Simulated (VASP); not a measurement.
# Which native defect does WC (Qusongite) form most easily?

Which native defect is cheapest in WC (Qusongite), and how does that change with the growth condition? The start is a cell from a database of measured crystal structures.

Calculated with VASP 6.6.1; PBEsol; plane waves and PAW (W, C), in the first sound run; inputs show where later runs differ.

### 1. The host crystal

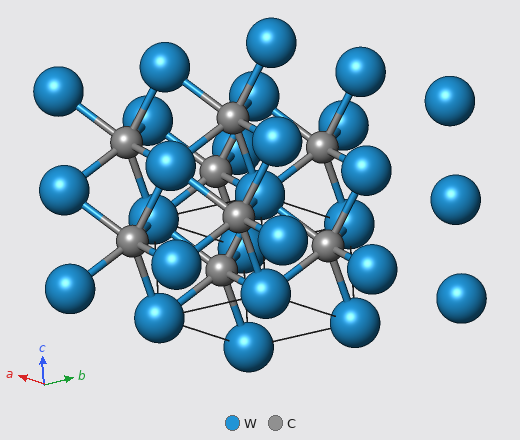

The starting structure, seen from a free direction (tungsten blue, carbon grey). 2×2×2 cells are drawn. Bonds to atoms that aren't drawn are left out. Some periodic images of atoms are drawn too.

### 2. Relaxing the host crystal

The later steps need the crystal at this functional's own lattice; a raised cutoff keeps the stress reliable while the cell changes.

File INCAR:

```
SYSTEM = WC
PREC = Accurate
ENCUT = 520
EDIFF = 1E-06
NELM = 120
ISMEAR = 0
SIGMA = 0.05
LREAL = .FALSE.
ALGO = Normal
GGA = PS
NBANDS = 11
LASPH = .TRUE.
LORBIT = 11
LWAVE = .FALSE.
LCHARG = .FALSE.
KPAR = 8
IBRION = 2
NSW = 40
ISIF = 3
EDIFFG = -0.02
POTIM = 0.4
```

File POSCAR:

```
WC
1.0
    2.9065000000      0.0000000000      0.0000000000
   -1.4532500000      2.5171028361      0.0000000000
    0.0000000000      0.0000000000      2.8366000000
W C
1 1
Direct
    0.0000000000      0.0000000000      0.0000000000
    0.6666666667      0.3333333333      0.5000000000
```

File KPOINTS:

```
Automatic mesh
0
Gamma
7 7 7
0 0 0
```

PAW data sets: W and C (PBE family, release 64).

Launch:

```console
$ mpirun -np 8 vasp_std
```

The program printed:

```text
[banner, memory and clock lines left out]
running    8 mpi-ranks, on    1 nodes
 distrk:  each k-point on    1 cores,    8 groups
 distr:  one band on    1 cores,    1 groups

 POSCAR found type information on POSCAR W C
 POSCAR found :  2 types and       2 ions
|                                                                             |
|           W    W    AA    RRRRR   N    N  II  N    N   GGGG   !!!           |
|           W    W   A  A   R    R  NN   N  II  NN   N  G    G  !!!           |
|           W    W  A    A  R    R  N N  N  II  N N  N  G       !!!           |
|           W WW W  AAAAAA  RRRRR   N  N N  II  N  N N  G  GGG   !            |
|           WW  WW  A    A  R   R   N   NN  II  N   NN  G    G                |
|           W    W  A    A  R    R  N    N  II  N    N   GGGG   !!!           |
|                                                                             |
|     For optimal performance we recommend to set                             |
|       NCORE = 2 up to number-of-cores-per-socket                            |
|     NCORE specifies how many cores store one orbital (NPAR=cpu/NCORE).      |
|     This setting can greatly improve the performance of VASP for DFT.       |
|     The default, NCORE=1 might be grossly inefficient on modern             |
|     multi-core architectures or massively parallel machines. Do your        |
|     Unfortunately you need to use the default for GW and RPA                |
|     calculations (for HF NCORE is supported but not extensively tested      |
|     yet).                                                                   |
|                                                                             |

|                                                                             |
|               ----> ADVICE to this user running VASP <----                  |
|                                                                             |
|     You enforced a specific xc type in the INCAR file but a different       |
|     [... a line on the potential file left out ...]
|     I HOPE YOU KNOW WHAT YOU ARE DOING!                                     |
|                                                                             |

 LDA part: xc-table for (Slater+PW92), standard interpolation
 POSCAR, INCAR and KPOINTS ok, starting setup
 FFT: planning ... GRIDC
 FFT: planning ... GRID_SOFT
 FFT: planning ... GRID
 WAVECAR not read
 entering main loop
       N       E                     dE             d eps       ncg     rms          rms(c)
DAV:   1     0.201651690101E+02    0.20165E+02   -0.49851E+03   704   0.817E+02
DAV:   2    -0.250990236665E+02   -0.45264E+02   -0.43114E+02   832   0.198E+02
DAV:   3    -0.269452494649E+02   -0.18462E+01   -0.18290E+01   854   0.335E+01
DAV:   4    -0.269565593642E+02   -0.11310E-01   -0.11306E-01   776   0.302E+00
DAV:   5    -0.269566068130E+02   -0.47449E-04   -0.47448E-04   835   0.197E-01    0.345E+01
DAV:   6    -0.241085341670E+02    0.28481E+01   -0.12576E+01   835   0.216E+01    0.115E+01
DAV:   7    -0.240222343191E+02    0.86300E-01   -0.61819E-01   716   0.620E+00    0.841E+00
DAV:   8    -0.239800729067E+02    0.42161E-01   -0.11276E-01   776   0.249E+00    0.206E+00
DAV:   9    -0.239745389894E+02    0.55339E-02   -0.14412E-02   743   0.771E-01    0.120E-01
DAV:  10    -0.239744728238E+02    0.66166E-04   -0.10606E-03   813   0.276E-01    0.183E-01
DAV:  11    -0.239744453223E+02    0.27501E-04   -0.20432E-04   933   0.950E-02    0.192E-02
DAV:  12    -0.239744415014E+02    0.38209E-05   -0.96365E-06   767   0.225E-02    0.452E-03
DAV:  13    -0.239744411302E+02    0.37116E-06   -0.66223E-07   388   0.623E-03
   1 F= -.23974441E+02 E0= -.23974034E+02  d E =-.239744E+02
 curvature:   0.00 expect dE= 0.000E+00 dE for cont linesearch  0.000E+00
 trial: gam= 0.00000 g(F)=  0.186E-48 g(S)=  0.135E-01 ort = 0.000E+00 (trialstep = 0.100E+01)
 search vector abs. value=  0.135E-01
 bond charge predicted
       N       E                     dE             d eps       ncg     rms          rms(c)
DAV:   1    -0.239723151418E+02    0.21264E-02   -0.35682E-01   704   0.492E+00    0.218E+00
DAV:   2    -0.239678103246E+02    0.45048E-02   -0.34631E-03   827   0.518E-01    0.114E+00
DAV:   3    -0.239660481497E+02    0.17622E-02   -0.31705E-03   779   0.420E-01    0.326E-02
DAV:   4    -0.239660512902E+02   -0.31405E-05   -0.36529E-05   776   0.454E-02    0.211E-02
DAV:   5    -0.239660540998E+02   -0.28096E-05   -0.94305E-06   832   0.190E-02    0.372E-03
DAV:   6    -0.239660544076E+02   -0.30781E-06   -0.29874E-07   421   0.464E-03
   2 F= -.23966054E+02 E0= -.23965660E+02  d E =0.838672E-02
 trial-energy change:    0.008387  1 .order    0.008628   -0.013496    0.030752
 step:   0.3120(harm=  0.3050)  dis= 0.00000  next Energy=   -23.976554 (dE=-0.211E-02)
 bond charge predicted
       N       E                     dE             d eps       ncg     rms          rms(c)
DAV:   1    -0.239795760684E+02   -0.13522E-01   -0.16607E-01   704   0.332E+00    0.149E+00
DAV:   2    -0.239774307085E+02    0.21454E-02   -0.16242E-03   824   0.350E-01    0.793E-01
DAV:   3    -0.239765762827E+02    0.85443E-03   -0.15370E-03   770   0.289E-01    0.230E-02
DAV:   4    -0.239765764072E+02   -0.12448E-06   -0.18796E-05   779   0.323E-02    0.144E-02
DAV:   5    -0.239765755958E+02    0.81145E-06   -0.42212E-06   815   0.131E-02
   3 F= -.23976576E+02 E0= -.23976175E+02  d E =-.213447E-02
 curvature:  -0.15 expect dE=-0.147E-05 dE for cont linesearch -0.126E-07
 trial: gam=-0.00176 g(F)=  0.825E-49 g(S)=  0.966E-05 ort = 0.334E-04 (trialstep = 0.862E+00)
 search vector abs. value=  0.958E-05
 reached required accuracy - stopping structural energy minimisation
```

It took 7.8 s on 8 MPI ranks of Intel Xeon Platinum 8259CL at 2.50GHz (Skylake/Cascade Lake), shared host; peak memory 1.2 GiB.

Lines that name or quote the potential files are left out of all logs, and their timing lines are given in words.

From OUTCAR (step 2):

```text
ion  position               nearest neighbor table
   1  0.000  0.000  0.000-   2 2.20   2 2.20   2 2.20   2 2.20   2 2.20   2 2.20
   2  0.667  0.333  0.500-   1 2.20   1 2.20   1 2.20   1 2.20   1 2.20   1 2.20

  LATTYP: Found a hexagonal cell.
 ALAT       =     2.9065000000
 C/A-ratio  =     0.9759504559

 Subroutine GETGRP returns: Found 12 space group operations
 (whereof 12 operations were pure point group operations)

The static configuration has the point symmetry D_3h.

 Found     32 irreducible k-points:

   k-points           NKPTS =     32   k-points in BZ     NKDIM =     32   number of bands    NBANDS=     11

   dimension x,y,z NGX =    24 NGY =   24 NGZ =   24
   dimension x,y,z NGXF=    48 NGYF=   48 NGZF=   48

   ENCUT  =  520.0 eV  38.22 Ry    6.18 a.u.   5.40  5.40  5.27*2*pi/ulx,y,z

   NELECT =      10.0000    total number of electrons

 k-points in reciprocal lattice and weights: Automatic mesh
   0.00000000  0.00000000  0.00000000       0.003
   0.14285714  0.00000000  0.00000000       0.017
   0.28571429  0.00000000  0.00000000       0.017
   0.42857143 -0.00000000  0.00000000       0.017
   0.14285714  0.14285714  0.00000000       0.017
   0.28571429  0.14285714  0.00000000       0.035
   0.42857143  0.14285714  0.00000000       0.017
   0.28571429  0.28571429  0.00000000       0.017
   0.00000000  0.00000000  0.14285714       0.006
[...]
0.42857143  0.14285714  0.42857143       0.035
   0.28571429  0.28571429  0.42857143       0.035

 average (electrostatic) potential at core
       1 -36.9361       2 -46.2284

 E-fermi :   8.3600

 k-point     1 :       0.0000    0.0000    0.0000
  band No.  band energies     occupation
      1      -6.2263      2.00000
      2       3.8843      2.00000
      3       4.9031      2.00000
      4       4.9031      2.00000
      5       8.4306      0.04575
      6      11.4940      0.00000
      7      11.4940      0.00000
      8      13.9987      0.00000
      9      13.9987      0.00000
    ...

 k-point     2 :       0.1429    0.0000    0.0000
  band No.  band energies     occupation
      1      -5.7207      2.00000
      2       3.7228      2.00000
      3       4.5866      2.00000
      4       5.3981      2.00000
      5       7.1761      2.00000
      6      11.3105      0.00000
      7      12.8986      0.00000
      8      13.0458      0.00000
      9      13.6555      0.00000
     10      16.2888      0.00000
    ...

 k-point     3 :       0.2857    0.0000    0.0000
  band No.  band energies     occupation
      1      -4.4356      2.00000
      2       2.3463      2.00000
      3       5.0554      2.00000
      4       5.6125      2.00000
      5       6.6098      2.00000
      6      10.9237      0.00000
      7      11.9272      0.00000
      8      13.0825      0.00000
      9      14.5595      0.00000
     10      18.1744      0.00000
    ...

  Total       -0.0116817     -0.0116817      0.0150882      0.0000000     -0.0000000      0.0000000
  in kB       -0.9097259     -0.9097259      1.1750162      0.0000000     -0.0000000      0.0000000
  external PRESSURE =      -0.2148118 kB  Pullay stress =       0.0000000 kB

  energy-cutoff  :      520.00
  volume of cell :       20.57
      direct lattice vectors                 reciprocal lattice vectors
     2.898844734  0.000000000  0.000000000     0.344965009  0.199165641 -0.000000000
    -1.449422367  2.510473181  0.000000000    -0.000000000  0.398331282 -0.000000000
     0.000000000  0.000000000  2.826987799     0.000000000  0.000000000  0.353733398

 POSITION                                       TOTAL-FORCE (eV/Angst)
 -----------------------------------------------------------------------------------
     -1.44942      2.51047      0.00000         0.000000      0.000000      0.000000
      1.44942      0.83682      1.41349        -0.000000     -0.000000      0.000000
 -----------------------------------------------------------------------------------
    total drift:                               -0.000000      0.000000      0.000000

  FREE ENERGIE OF THE ION-ELECTRON SYSTEM (eV)
  ---------------------------------------------------
  free  energy   TOTEN  =       -23.9765755958 eV

  energy  without entropy=      -23.9757744574  energy(sigma->0) =      -23.97617503

 reached required accuracy - stopping structural energy minimisation

 total charge
# of ion       s       p       d       tot
------------------------------------------
    1        0.628   0.901   4.407   5.936
    2        0.850   1.564   0.000   2.414
--------------------------------------------------
tot          1.478   2.464   4.407   8.350

[... 3 further parts left out ...]
```

The k-mesh is coarse for a metal. The PAW data sets were made with PBE, which is usual practice but a small mismatch for other functionals. The data set W keeps the semicore shell frozen, which is cheaper and a little less accurate. The run keeps the 12 symmetry operations of its start, so it cannot find a distortion of lower symmetry.

The steps of the relaxation:

```csv
step,energy less that of the first step (eV),largest force (eV/Å),pressure (GPa),volume (Å³)
1,0.0000,0.0000,-3.70,20.75
2,0.0084,0.0000,8.63,20.18
3,-0.0021,0.0000,-0.02,20.57
```

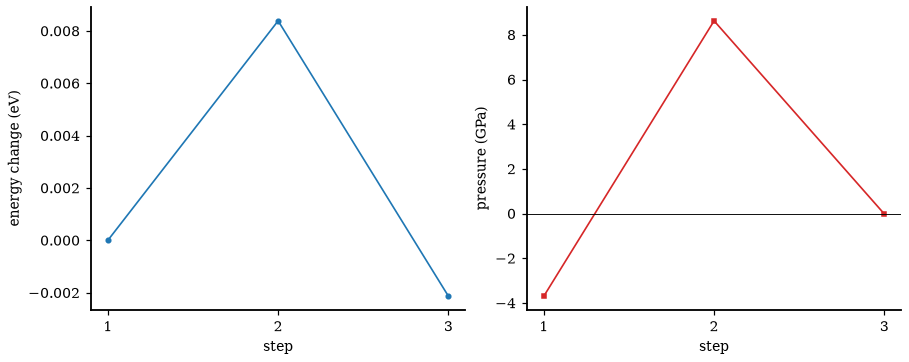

Energy and pressure along the relaxation.

```csv
"conventional cell, symmetrised",before,after,change
a (Å),2.907,2.899,-0.3 %
b (Å),2.907,2.899,-0.3 %
c (Å),2.837,2.827,-0.3 %
volume (Å³/atom),10.38,10.29,-0.9 %
```

Final coordinates:

```cif
data_structure
_symmetry_space_group_name_H-M 'P 1'
_symmetry_Int_Tables_number 1
_cell_length_a 2.8988
_cell_length_b 2.8988
_cell_length_c 2.8270
_cell_angle_alpha 90.000
_cell_angle_beta 90.000
_cell_angle_gamma 120.000
_cell_volume 20.57
loop_
_atom_site_label
_atom_site_type_symbol
_atom_site_fract_x
_atom_site_fract_y
_atom_site_fract_z
_atom_site_occupancy
W1 W 0.00000 0.00000 0.00000 1
C2 C 0.66667 0.33333 0.50000 1
```

This step gave:

```
electronic cycles       : 24
electrons               : 10
free energy (TOTEN)     : -23.98 eV
energy at zero smearing : -23.98 eV
Fermi energy            : 8.36 eV
metallic                : yes
```

The run ended after 3 ionic steps, 0.002 eV below its first step, once forces and stress met EDIFFG = -0.02.

(Continued in part 2 of 6.)

[Lines on the potential files, build, host, timing and source positions are cut from VASP's logs without a mark.]

[Logs are printed without paths, hosts, clocks, repeated set-up lines and the standing remarks that a program may print on its own settings, such as how far it seeks lower states.]

[Hosts, paths, dates, database ids (printed as entryN), source tags and the programs' standing remarks are cut or masked in the printed files.]

[Runs that stopped without an error message from VASP are left out.]

[In band tables of VASP the shares of atoms and orbitals are scaled to a sum of 1 inside the atoms' spheres.]
